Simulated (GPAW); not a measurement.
Two runs for the Nb L₃ edge of atom 1 in Nb2N (P-3m1). Run A: GPAW, LDA, excited-electron core hole (neutral cell), 24-atom cell with 7.3 Å between holes, 3×3×3 k points, dipole transitions, Gaussian full width 1.66 eV up to 4 eV, rising linearly to 3.5 eV at 25 eV. Run B differs in one choice.

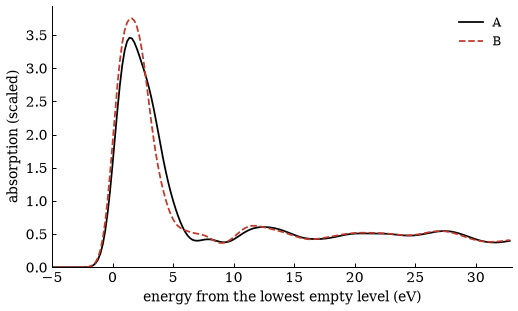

Energy from the lowest empty level; intensity scaled to a mean of 1 over the first 20 eV.

What was changed?
a) the broadening
b) the volume of the cell
c) the plane-wave cutoff
d) the size of the supercell

(d): run B changes the supercell atoms from 24 to 6, and the k mesh follows the cell. The scaled spectrum changes by 13 % r.m.s. The highest intensity below 24 eV goes from 1.4 eV (3.46) to 1.6 eV (3.75). Other settings could leave a like mark; this is the one that was changed.

Measured cost of the runs behind these results (GPAW, LDA, Nb2N, cutoff 500 eV), all on 4 MPI ranks of Arm Neoverse V2, shared host:

| run | atoms | k-mesh | spectrum's k-mesh | empty bands | core hole | wall time |
| --- | --- | --- | --- | --- | --- | --- |
| SCF | 3 | 9×9×5 | – | – | – | 14 s |
| core-level spectrum | 24 | 3×3×3 | 3×3×3 | 282 | XCH | 16 min |
| core-level spectrum (altered settings) | 6 | 6×6×2 | 6×6×2 | 73 | XCH | 58 s |

[Hosts, paths, dates, database ids (printed as entryN), source tags and the programs' standing remarks are cut or masked in the printed files.]

[Lists of maxima count a maximum above −3 eV only where it reaches 4 % of the highest in the window and stands out from its surroundings by 2 % of it (1.5 % where it reaches 55 %); shoulders and weaker maxima are passed over, and of the rest the first, up to two pre-edge ones and the few strongest are named.]
